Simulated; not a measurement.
**Charge state 0 of Na_C in C (Fd-3m)**

How does the lattice of C (Fd-3m) respond to Na_C at charge 0, and which states lie at the filling edge? The model is a cell of 128 host atoms with 1 C taken out and 1 Na put in.

Method: plane-wave PAW DFT, PBEsol; relaxation and single points of a defect supercell.

## Step 1: The structure

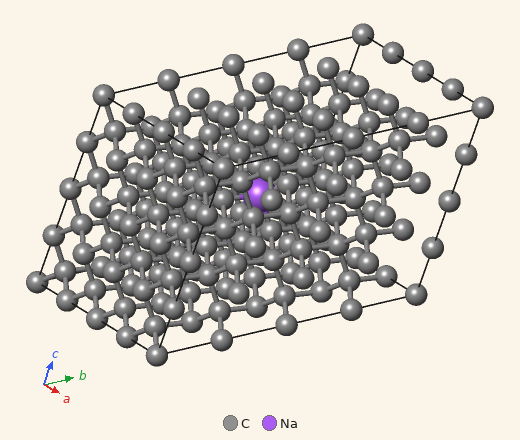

Start, viewed slightly off an axis; carbon grey, sodium purple. Bonds to atoms that aren't drawn are left out. Some periodic images of atoms are drawn too.

The cell holds 128 atoms: 127 C and 1 Na. Cell: a = 10.052 Å, b = 10.052 Å, c = 10.052 Å, α = 60.0°, β = 60.0°, γ = 60.0°. It derives from C (space group Fd-3m). Nearest the centre at fractional (0.500, 0.500, 0.500): Na85 at 0.00 Å, C86 at 1.54 Å, C84 at 1.54 Å, C78 at 1.54 Å, C54 at 1.54 Å, C87 at 2.51 Å, C83 at 2.51 Å, C79 at 2.51 Å.

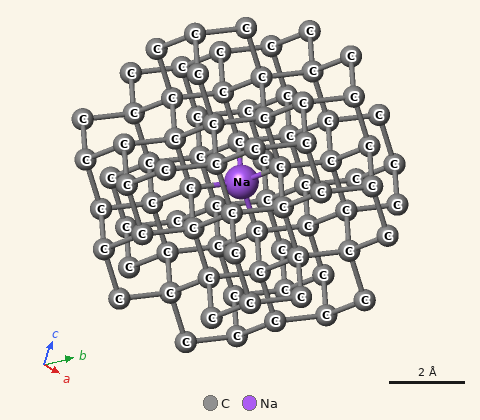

The atoms within 5 Å of the centre.

Screening for the image-charge correction: ε∞ = 5.87, ε0 = 5.87, from a response run on this crystal (DFPT, PBEsol) at that run's own cell.

The cell's shortest repeat is 10.1 Å.

The total moment is held at 1 μB.

## Step 2: Geometry, PBEsol

Each atom starts 0.05 Å or so off its site in a random direction: a symmetric start keeps its symmetry, and would miss off-centre moves and Jahn–Teller distortions. Forces are taken at one point at (¼, ¼, ¼). The electron count is odd, so at least one spin is unpaired; this run locks the moment at 1 μB.

The input, q0_M1.relax/input.yaml:

```yaml
crystal:
  lattice:
    - [0.0, 7.10752372, 7.10752372]
    - [7.10752372, 0.0, 7.10752372]
    - [7.10752372, 7.10752372, 0.0]
  atoms:
    - { symbol: C, position: [0.0, 0.0, 0.0] }
    - { symbol: C, position: [0.0625, 0.0625, 0.0625] }
[... 19 atom lines left out ...]
    - { symbol: C, position: [0.0625, 0.5625, 0.5625] }
[... 1 atom line left out ...]
    - { symbol: C, position: [0.0625, 0.5625, 0.8125] }
[... 21 atom lines left out ...]
    - { symbol: C, position: [0.3125, 0.3125, 0.5625] }
    - { symbol: C, position: [0.25, 0.25, 0.75] }
    - { symbol: C, position: [0.3125, 0.3125, 0.8125] }
[... 3 atom lines left out ...]
    - { symbol: C, position: [0.3125, 0.5625, 0.3125] }
    - { symbol: C, position: [0.25, 0.5, 0.5] }
    - { symbol: C, position: [0.3125, 0.5625, 0.5625] }
    - { symbol: C, position: [0.25, 0.5, 0.75] }
    - { symbol: C, position: [0.3125, 0.5625, 0.8125] }
[... 2 atom lines left out ...]
    - { symbol: C, position: [0.25, 0.75, 0.25] }
    - { symbol: C, position: [0.3125, 0.8125, 0.3125] }
    - { symbol: C, position: [0.25, 0.75, 0.5] }
    - { symbol: C, position: [0.3125, 0.8125, 0.5625] }
    - { symbol: C, position: [0.25, 0.75, 0.75] }
[... 6 atom lines left out ...]
    - { symbol: C, position: [0.5625, 0.0625, 0.5625] }
[... 1 atom line left out ...]
    - { symbol: C, position: [0.5625, 0.0625, 0.8125] }
[... 3 atom lines left out ...]
    - { symbol: C, position: [0.5625, 0.3125, 0.3125] }
    - { symbol: C, position: [0.5, 0.25, 0.5] }
    - { symbol: C, position: [0.5625, 0.3125, 0.5625] }
    - { symbol: C, position: [0.5, 0.25, 0.75] }
    - { symbol: C, position: [0.5625, 0.3125, 0.8125] }
[... 1 atom line left out ...]
    - { symbol: C, position: [0.5625, 0.5625, 0.0625] }
    - { symbol: C, position: [0.5, 0.5, 0.25] }
    - { symbol: C, position: [0.5625, 0.5625, 0.3125] }
    - { symbol: Na, position: [0.5, 0.5, 0.5] }
    - { symbol: C, position: [0.5625, 0.5625, 0.5625] }
    - { symbol: C, position: [0.5, 0.5, 0.75] }
    - { symbol: C, position: [0.5625, 0.5625, 0.8125] }
[... 1 atom line left out ...]
    - { symbol: C, position: [0.5625, 0.8125, 0.0625] }
    - { symbol: C, position: [0.5, 0.75, 0.25] }
    - { symbol: C, position: [0.5625, 0.8125, 0.3125] }
    - { symbol: C, position: [0.5, 0.75, 0.5] }
    - { symbol: C, position: [0.5625, 0.8125, 0.5625] }
[... 7 atom lines left out ...]
    - { symbol: C, position: [0.8125, 0.0625, 0.5625] }
[... 4 atom lines left out ...]
    - { symbol: C, position: [0.75, 0.25, 0.25] }
    - { symbol: C, position: [0.8125, 0.3125, 0.3125] }
    - { symbol: C, position: [0.75, 0.25, 0.5] }
    - { symbol: C, position: [0.8125, 0.3125, 0.5625] }
    - { symbol: C, position: [0.75, 0.25, 0.75] }
[... 2 atom lines left out ...]
    - { symbol: C, position: [0.8125, 0.5625, 0.0625] }
    - { symbol: C, position: [0.75, 0.5, 0.25] }
    - { symbol: C, position: [0.8125, 0.5625, 0.3125] }
    - { symbol: C, position: [0.75, 0.5, 0.5] }
[... 5 atom lines left out ...]
    - { symbol: C, position: [0.75, 0.75, 0.25] }
[... 4 atom lines left out ...]
    - { symbol: C, position: [0.8125, 0.8125, 0.8125] }
  host:
    repeats: [4, 4, 4]
    atoms:
      - { symbol: C, position: [0.0, 0.0, 0.0] }
      - { symbol: C, position: [0.25, 0.25, 0.25] }
basis:
  ecutwfc: 420
  xc_grid: 2
hamiltonian:
  xc: pbesol
  pseudopotentials: { kind: paw, paw: { folder: soft_1 }, xc_functional: pbe }
kpoints:
  mp_grid: { grid: [1, 1, 1], shift: [0.25, 0.25, 0.25] }
magnetization:
  spin_polarized: true
  initial_magnetization: 1
  spin_locking: { lock_magnetization: hard }
scf:
  occupations: { method: fixed }
  max_iter: 100
output:
  forces: true
  charged_corrections:
    epsilon: 5.87
    static_epsilon: 5.87
    defect_position: [0.5, 0.5, 0.5]
relax:
  f_tol: 0.02
  max_steps: 80
  random_displacement: { amplitude: 0.05, seed: 2627 }
checkpoint:
  write: "../q0_M1.relax.run"
  compress: false
  write_wavefunctions: true
  write_every: 100000
```

The run is started by

```console
$ dft run input.yaml --threads 4 --pin off --max-ram 15073MiB --backend cpu --events-out ev --progress --plain --runs-dir out
```

Numbers of over 12 decimals in the logs are rounded to 6 here.

Log:

```text
[... repeated set-up lines and file paths are left out, and long positions are rounded to six places ...]
Engine: dft, aarch64-unknown-linux-gnu
Pseudopotentials: kind: paw
Pseudopotential: C, paw, valence charge 4, recommended cutoff 420 eV (normal), soft_1/C.paw
Pseudopotential: Na, paw, valence charge 9, recommended cutoff 420 eV (normal), soft_1/Na.paw
Functional definition: PBEsol
  exchange = pbesol_x
  correlation = pbesol_c
Crystal: 128 atoms, lattice volume = 718.100 Å³
Basis set: ecut = 420 eV, 14163 PW (Γ), exchange–correlation on 144×144×144 points (8 copies of the dense FFT grid, shifted against one another)
Bands: 387, of which v1, the nominal top of the filled ones, is band 259 counted from 1 (258 counted from 0)
Symmetry: 1 space group operations
k-points: 1
Non-local potential: C, projectors of the file, l = 0: 2, l = 1: 2, l = 2: 1
Non-local potential: Na, projectors of the file, l = 0: 3, l = 1: 2, l = 2: 1
PAW form: soft (Blöchl's): semilocal exchange-correlation on the pseudo side does not see the compensation charge
PAW frozen core: C, regenerated for the run's functional, and the local potential with it (the file was generated under x = pbe(κ = 0.804, μ = 0.219515), c = pbe(β = 0.066725))
PAW frozen core: Na, regenerated for the run's functional, and the local potential with it (the file was generated under x = pbe(κ = 0.804, μ = 0.219515), c = pbe(β = 0.066725))
PAW one-centre angular grid: C, 110 points (default); XC on 64 Gauss nodes
PAW one-centre angular grid: Na, 110 points (default); XC on 64 Gauss nodes
Initial density: superposition of atomic densities (chi_scale 0.1, normalization cell, long waves kept (reshape's long-wave potential 0.25 eV rms))
Starting moments: Σ|m| = 1 μB on 128 of 128 sites
Initial wavefunctions: pseudopotential atomic-orbital guess
Functional: x = pbesol(κ = 0.804, μ = 0.123457), c = pbesol(β = 0.046)
SCF iter   1: F=—  HF=-32813.254072 eV  |F-HF|=—  |Δ(HF+E_count)|=         —  Δρ=7.43e-2 (↑7.43e-2 ↓7.34e-2)  dr2=1.61e2  dr2_m=1.08e-2  M=1.000 μB ∫|m|=1.001 μB  β_m=0.30  ethr=3.10e-3  ⟨swp⟩=5.0  Hψ=2590  notcnv=0  defer=250
preconditioner: auto → Resta (q_TF=auto, 2.583 Å⁻¹)  ε∞=4.3  [insulator: Δε(μ)=0.043 eV  Ē_g=17.391 eV  n_scr=180 (ndim 8)  ℏωp=31.4 eV  f_vac=0.000  ε∞_Penn≈4.3]
spin=Collinear: Resta preconditioning applied to the charge; magnetization (m = ρ↑ − ρ↓) channel mixes plain (no charge-response kernel on spin).
SCF iter   2: F=—  HF=-32788.168655 eV  |F-HF|=—  |Δ(HF+E_count)|=    2.51e1  Δρ=5.17e-2 (↑5.17e-2 ↓5.14e-2)  dr2=5.64e1  dr2_m=2.11e-1  M=1.000 μB ∫|m|=1.017 μB  β_m=0.51  ethr=3.10e-3  ⟨swp⟩=3.0  Hψ=1319  notcnv=0  defer=251
SCF iter   3: F=—  HF=-32773.531786 eV  |F-HF|=—  |Δ(HF+E_count)|=    1.46e1  Δρ=2.75e-2 (↑2.75e-2 ↓2.68e-2)  dr2=2.71e1  dr2_m=1.19e-2  M=1.000 μB ∫|m|=1.113 μB  β_m=0.51  ethr=3.10e-3  ⟨swp⟩=3.0  Hψ=1316  notcnv=0  defer=248
SCF iter   4: F=—  HF=-32768.464337 eV  |F-HF|=—  |Δ(HF+E_count)|=    5.07e0  Δρ=1.09e-2 (↑1.09e-2 ↓1.05e-2)  dr2=4.96e0  dr2_m=1.23e-2  M=1.000 μB ∫|m|=1.364 μB  β_m=0.45  ethr=3.10e-3  ⟨swp⟩=3.5  Hψ=1202  notcnv=0  defer=248
SCF iter   5: F=—  HF=-32767.748248 eV  |F-HF|=—  |Δ(HF+E_count)|=   7.16e-1  Δρ=8.89e-3 (↑8.89e-3 ↓6.76e-3)  dr2=1.89e0  dr2_m=1.10e-1  M=1.000 μB ∫|m|=2.066 μB  β_m=0.73  ethr=9.59e-4  ⟨swp⟩=3.0  Hψ=783  notcnv=0  defer=252
SCF iter   6: F=—  HF=-32767.971312 eV  |F-HF|=—  |Δ(HF+E_count)|=   2.23e-1  Δρ=6.85e-3 (↑6.85e-3 ↓5.94e-3)  dr2=1.77e0  dr2_m=8.09e-3  M=1.000 μB ∫|m|=1.912 μB  β_m=0.65  ethr=3.66e-4  ⟨swp⟩=3.0  Hψ=1311  notcnv=0  defer=253
SCF iter   7: F=—  HF=-32767.849890 eV  |F-HF|=—  |Δ(HF+E_count)|=   1.21e-1  Δρ=3.08e-3 (↑3.08e-3 ↓2.29e-3)  dr2=2.80e-1  dr2_m=4.21e-3  M=1.000 μB ∫|m|=2.184 μB  β_m=0.70  ethr=3.42e-4  ⟨swp⟩=3.0  Hψ=545  notcnv=0  defer=252
SCF iter   8: F=—  HF=-32767.835322 eV  |F-HF|=—  |Δ(HF+E_count)|=   1.46e-2  Δρ=8.07e-4 (↑4.08e-4 ↓8.07e-4)  dr2=1.16e-2  dr2_m=8.96e-4  M=1.000 μB ∫|m|=2.310 μB  β_m=0.72  ethr=5.42e-5  ⟨swp⟩=2.5  Hψ=673  notcnv=0  defer=253
SCF iter   9: F=—  HF=-32767.835425 eV  |F-HF|=—  |Δ(HF+E_count)|=   1.02e-4  Δρ=9.67e-4 (↑9.67e-4 ↓4.10e-4)  dr2=1.05e-2  dr2_m=2.20e-3  M=1.000 μB ∫|m|=2.333 μB  β_m=0.72  ethr=2.25e-6  ⟨swp⟩=2.5  Hψ=836  notcnv=0  defer=253
SCF iter  10: F=—  HF=-32767.839420 eV  |F-HF|=—  |Δ(HF+E_count)|=   4.00e-3  Δρ=1.28e-3 (↑1.28e-3 ↓5.22e-4)  dr2=8.84e-3  dr2_m=5.13e-3  M=1.000 μB ∫|m|=2.320 μB  β_m=0.86  ethr=2.02e-6  ⟨swp⟩=3.0  Hψ=1058  notcnv=0  defer=250
SCF iter  11: F=—  HF=-32767.843863 eV  |F-HF|=—  |Δ(HF+E_count)|=   4.44e-3  Δρ=1.90e-3 (↑1.90e-3 ↓3.46e-4)  dr2=2.90e-2  dr2_m=8.20e-3  M=1.000 μB ∫|m|=2.339 μB  β_m=0.93  ethr=1.71e-6  ⟨swp⟩=2.5  Hψ=1170  notcnv=0  defer=242  recentre
SCF iter  12: F=-32767.844545 eV  HF=-32767.852631 eV  |F-HF|=8.09e-3  |Δ(HF+E_count)|=   8.77e-3  Δρ=1.79e-3 (↑1.79e-3 ↓6.59e-4)  dr2=1.87e-2  dr2_m=9.36e-3  M=1.000 μB ∫|m|=2.400 μB  β_m=0.48  ethr=1.71e-6  ⟨swp⟩=3.0  Hψ=1062  notcnv=0  defer=253
SCF iter  13: F=-32767.852780 eV  HF=-32767.867586 eV  |F-HF|=1.48e-2  |Δ(HF+E_count)|=   1.50e-2  Δρ=1.92e-3 (↑1.92e-3 ↓5.62e-4)  dr2=2.66e-2  dr2_m=9.33e-3  M=1.000 μB ∫|m|=2.540 μB  β_m=0.13  ethr=1.71e-6  ⟨swp⟩=3.0  Hψ=1079  notcnv=0  defer=253
SCF iter  14: F=-32767.874688 eV  HF=-32767.873421 eV  |F-HF|=1.27e-3  |Δ(HF+E_count)|=   5.83e-3  Δρ=1.00e-3 (↑1.00e-3 ↓7.24e-4)  dr2=3.17e-3  dr2_m=4.58e-3  M=1.000 μB ∫|m|=2.571 μB  β_m=0.63  ethr=1.71e-6  ⟨swp⟩=3.0  Hψ=1313  notcnv=0  defer=253
SCF iter  15: F=-32767.882053 eV  HF=-32767.884810 eV  |F-HF|=2.76e-3  |Δ(HF+E_count)|=   1.14e-2  Δρ=7.08e-4 (↑7.08e-4 ↓2.51e-4)  dr2=4.28e-3  dr2_m=1.09e-3  M=1.000 μB ∫|m|=2.702 μB  β_m=0.81  ethr=6.13e-7  ⟨swp⟩=4.5  Hψ=1463  notcnv=0  defer=253
SCF iter  16: F=-32767.877431 eV  HF=-32767.877429 eV  |F-HF|=1.95e-6  |Δ(HF+E_count)|=   7.38e-3  Δρ=1.46e-3 (↑1.46e-3 ↓8.24e-4)  dr2=9.07e-3  dr2_m=8.09e-3  M=1.000 μB ∫|m|=2.787 μB  β_m=0.91  ethr=6.13e-7  ⟨swp⟩=4.5  Hψ=1590  notcnv=0  defer=253  recentre
SCF iter  17: F=-32767.879913 eV  HF=-32767.880674 eV  |F-HF|=7.61e-4  |Δ(HF+E_count)|=   3.25e-3  Δρ=8.45e-4 (↑8.45e-4 ↓5.21e-4)  dr2=3.68e-3  dr2_m=2.78e-3  M=1.000 μB ∫|m|=2.641 μB  β_m=0.69  ethr=6.13e-7  ⟨swp⟩=5.0  Hψ=1718  notcnv=0  defer=253
SCF iter  18: F=-32767.879100 eV  HF=-32767.879030 eV  |F-HF|=6.96e-5  |Δ(HF+E_count)|=   1.64e-3  Δρ=8.51e-4 (↑8.51e-4 ↓6.44e-4)  dr2=3.29e-3  dr2_m=3.33e-3  M=1.000 μB ∫|m|=2.619 μB  β_m=0.21  ethr=6.13e-7  ⟨swp⟩=2.5  Hψ=1177  notcnv=0  defer=253
[...]
SCF 1 converged in 23 iterations: F = -32767.886422 eV  dr2 = 5.71e-7
  greatest PAW one-centre occupation: 1.123 electrons in one spin orbital (limit 2), on the Na atom at site 84 (counted from 0), in its partial waves of l = 1
relax step   1: F+E_penalty+E_count = -32767.88642248 eV  Δ(F+E_penalty+E_count) = +0.000e0 eV  max|allowed force component| = 1.267e1 eV/Å  Δτ_max = 0.0000 Å  (23 SCF iters, dr2 threshold 1.00e-5 eV, accepted)
[... the SCF cycles and remarks between the steps are left out from here to the last step ...]
relax step   2: F+E_penalty+E_count = -32780.47322936 eV  Δ(F+E_penalty+E_count) = -1.259e1 eV  max|allowed force component| = 7.216e0 eV/Å  Δτ_max = 0.1482 Å  (8 SCF iters, dr2 threshold 1.00e-4 eV, accepted)
relax step   3: F+E_penalty+E_count = -32785.41132858 eV  Δ(F+E_penalty+E_count) = -4.938e0 eV  max|allowed force component| = 7.766e-1 eV/Å  Δτ_max = 0.2000 Å  (7 SCF iters, dr2 threshold 1.00e-4 eV, accepted)
relax step   4: F+E_penalty+E_count = -32785.29504037 eV  Δ(F+E_penalty+E_count) = +1.163e-1 eV  max|allowed force component| = 1.758e0 eV/Å  Δτ_max = 0.2000 Å  (6 SCF iters, dr2 threshold 3.77e-5 eV, rejected (line search))
relax step   5: F+E_penalty+E_count = -32785.49131467 eV  Δ(F+E_penalty+E_count) = -7.999e-2 eV  max|allowed force component| = 2.508e-1 eV/Å  Δτ_max = 0.1000 Å  (9 SCF iters, accepted)
relax step   6: F+E_penalty+E_count = -32785.51019175 eV  Δ(F+E_penalty+E_count) = -1.888e-2 eV  max|allowed force component| = 9.845e-2 eV/Å  Δτ_max = 0.0487 Å  (6 SCF iters, dr2 threshold 3.93e-6 eV, accepted)
relax step   7: F+E_penalty+E_count = -32785.51457210 eV  Δ(F+E_penalty+E_count) = -4.380e-3 eV  max|allowed force component| = 4.933e-2 eV/Å  Δτ_max = 0.0195 Å  (6 SCF iters, dr2 threshold 1.01e-6 eV, accepted)
relax step   8: F+E_penalty+E_count = -32785.51487703 eV  Δ(F+E_penalty+E_count) = -3.049e-4 eV  max|allowed force component| = 3.660e-2 eV/Å  Δτ_max = 0.0039 Å  (6 SCF iters, accepted)
SCF iter   1: F=—  HF=-32785.515878 eV  |F-HF|=—  |Δ(HF+E_count)|=         —  Δρ=1.51e-4 (↑1.51e-4 ↓1.39e-4)  dr2=3.16e-4  dr2_m=3.92e-5  M=1.000 μB ∫|m|=2.958 μB  β_m=0.30  ethr=5.69e-7  ⟨swp⟩=5.0  Hψ=1471  notcnv=0  defer=252
SCF iter   2: F=—  HF=-32785.515835 eV  |F-HF|=—  |Δ(HF+E_count)|=   4.29e-5  Δρ=1.06e-4 (↑1.06e-4 ↓9.83e-5)  dr2=1.31e-4  dr2_m=2.11e-5  M=1.000 μB ∫|m|=2.959 μB  β_m=0.60  ethr=6.12e-8  ⟨swp⟩=2.0  Hψ=1052  notcnv=0  defer=242
SCF iter   3: F=—  HF=-32785.515844 eV  |F-HF|=—  |Δ(HF+E_count)|=   9.37e-6  Δρ=1.61e-5 (↑1.61e-5 ↓1.58e-5)  dr2=2.40e-6  dr2_m=6.74e-7  M=1.000 μB ∫|m|=2.960 μB  β_m=0.68  ethr=2.53e-8  ⟨swp⟩=2.5  Hψ=1051  notcnv=0  defer=242
SCF iter   4: F=—  HF=-32785.515124 eV  |F-HF|=—  |Δ(HF+E_count)|=   7.20e-4  Δρ=5.27e-6 (↑3.84e-6 ↓5.27e-6)  dr2=5.61e-7  dr2_m=4.51e-8  M=1.000 μB ∫|m|=2.960 μB  β_m=0.64  ethr=4.64e-10  ⟨swp⟩=3.0  Hψ=1056  notcnv=0  defer=242
iter 5 did not close the SCF: its close was put off for a magnetic moment that had not settled (scf_convergence_deferred on its scf_iter line)
SCF iter   5: F=-32785.515124 eV  HF=-32785.515124 eV  |F-HF|=3.38e-9  |Δ(HF+E_count)|=   2.01e-8  Δρ=1.82e-6 (↑1.82e-6 ↓1.68e-6)  dr2=2.81e-8  dr2_m=9.32e-9  M=1.000 μB ∫|m|=2.960 μB  β_m=0.75  ethr=1.93e-11  ⟨swp⟩=2.5  Hψ=2347  notcnv=0
SCF iter   6: F=-32785.515124 eV  HF=-32785.515124 eV  |F-HF|=2.91e-11  |Δ(HF+E_count)|=   1.40e-8  Δρ=4.54e-7 (↑3.61e-7 ↓4.54e-7)  dr2=1.69e-9  dr2_m=5.88e-10  M=1.000 μB ∫|m|=2.960 μB  ethr=5.43e-12  ⟨swp⟩=1.0  Hψ=1833  notcnv=0
SCF 9 converged in 6 iterations: F = -32785.515124 eV  dr2 = 1.69e-9
relax step   9: F+E_penalty+E_count = -32785.51512372 eV  Δ(F+E_penalty+E_count) = -2.467e-4 eV  max|allowed force component| = 1.180e-2 eV/Å  Δτ_max = 0.0060 Å  (6 SCF iters, accepted)
NSCF: frozen V_eff on 1 k-points
the band table was solved once a step of the walk had ended and its energy, with any forces and stress, was formed, with the checks that follow a solve (3607 applications of the Hamiltonian). They found nothing against the state; [...]
SCF converged after 6 iterations
Stability checked in part: among states of this total moment the steps that led to this state did not find it unstable. No probe was made; neither looks for a lower state of another moment (fixed_total_moment; see scf.lower_state_search)
Magnetization: 1.0000 μB (259.0000 up, 258.0000 down)
Absolute magnetization: 2.9773 μB (∫|ρ↑−ρ↓|, with the PAW one-centre terms)
Spin contamination: 1.0082 ħ² per cell (⟨S²⟩ above its minimum at these occupations)
Per-site moments (μB) at R_I (Å): [(-6.577429949488347e-5, 0.634338), (0.000665186, 0.634042), (-0.000200308, 0.633950), [... 125 left out ...]
Free energy (F): -32785.515124 eV
Harris-Foulkes:  -32785.515124 eV  (|F-HF|=2.91e-11)
Internal energy: -32785.515124 eV  (E = F + TS)
E sigma→0 (E₀):  -32785.515124 eV
Fermi energy:    14.932722 (↑ 14.932722, ↓ 14.731392) eV
--- Per-component energies (eV) ---
  E_band       = 2168.235485
  E_kinetic    = 11598.857234
  E_local      = -8148.478772  (includes V_loc(G=0)·N_el)
  E_nonlocal   = 3205.585919
  E_hartree    = 2067.961888
  E_xc         = -6074.283576
  E_vxc        = -7528.258797  (∫ρ·V_xc dr)
  E_paw        = -12490.795831  (= ΣΔE_a)
  E_vpaw       = -1095.396420  (= ΣTr[D̂ρ^β])
  E_aug_tail   = 0.002595  (compensation charges beyond the density's cutoff)
  E_ewald      = -22947.099036
  E_core_change = 2.734456  (= ΣΔE_core)
  E_smearing   = -0.000000  (= −TS)
  E_closure    = 0.000000  (closes the sum)
  Σ components = -32785.515124   (vs F -32785.515124, Δ=0.00e0)
--- Forces (eV/Å), atoms counted from 1 ---
  atom   1  C     -0.00035199     0.00164764     0.00069196
  atom   2  C      0.00076831     0.00018301    -0.00101962
  [... 50 atoms left out ...]
  atom  53  C     -0.00186337     0.00277107     0.00195222
  atom  54  C     -0.00938704    -0.00333243    -0.00332172
  atom  55  C      0.00360453     0.00208973    -0.00161790
  [... 22 atoms left out ...]
  atom  78  C     -0.00678960    -0.00747041    -0.00313154
  [... 4 atoms left out ...]
  atom  83  C      0.00255880     0.00140441    -0.00023609
  atom  84  C     -0.00420511    -0.00296684    -0.01179816
  atom  85  Na     0.00191258    -0.00002458     0.00069944
  atom  86  C      0.00053783     0.00188657     0.00016424
  [... 22 atoms left out ...]
  atom 109  C     -0.00048001     0.00505603     0.00220401
  [... 7 atoms left out ...]
  atom 117  C      0.00610944     0.00809384     0.00840246
  [... 11 atoms left out ...]
  max |Σ_I F_I| component: 1.21e-5 eV/Å
--- Band table (eV) ---
  k-point 0 ↑: bands = ["-37.0711", "-9.4679", "-9.4675", "-9.4629", [... 379 left out ...] "24.4660", "24.4851", "24.5259", "24.5623"]
  k-point 0 ↓: bands = ["-37.0374", "-9.5411", "-9.3583", "-9.3580", [... 379 left out ...] "24.4705", "24.5170", "24.5383", "24.5866"]
--- Relaxed structure (9 steps of the walk, 8 accepted, 0 SCFs on fresh bases) ---
  F+E_penalty+E_count = -32785.51512372 eV   max|allowed force component| = 1.180e-2 eV/Å
  atoms:
    - { symbol: C, position: [-5.4151760115723406e-5, -9.067421979058331e-5, -8.990008747793702e-5] }
    - { symbol: C, position: [0.062497, 0.062453, 0.062454] }
    [... 50 atoms left out ...]
    - { symbol: C, position: [0.246139, 0.500765, 0.500768] }
    - { symbol: C, position: [0.271394, 0.575817, 0.575830] }
    - { symbol: C, position: [0.246388, 0.500796, 0.751372] }
    [... 22 atoms left out ...]
    - { symbol: C, position: [0.575849, 0.271357, 0.575833] }
    [... 4 atoms left out ...]
    - { symbol: C, position: [0.500806, 0.500762, 0.246098] }
    - { symbol: C, position: [0.575884, 0.575843, 0.271299] }
    - { symbol: Na, position: [0.503372, 0.503318, 0.503242] }
    - { symbol: C, position: [0.579369, 0.579333, 0.579336] }
    [... 22 atoms left out ...]
    - { symbol: C, position: [0.751399, 0.246349, 0.500802] }
    [... 7 atoms left out ...]
    - { symbol: C, position: [0.752623, 0.500884, 0.500888] }
    [... 11 atoms left out ...]
```

It took 5.5 min on 4 threads of Arm Neoverse V2, shared host; peak memory 3.2 GiB; 22 min of CPU time.

(Continued in part 2 of 2.)

[Logs are printed without paths, hosts, clocks, repeated set-up lines and the standing remarks that a program may print on its own settings, such as how far it seeks lower states.]

[Hosts, paths, dates, database ids (printed as entryN), source tags and the programs' standing remarks are cut or masked in the printed files.]

[A defect's name tells the site on which it was built; relaxed atoms can leave that site.]

[For some hosts the program warned that the k-mesh of the response run may be too coarse for force constants and the static dielectric constant; such warnings are not shown here.]
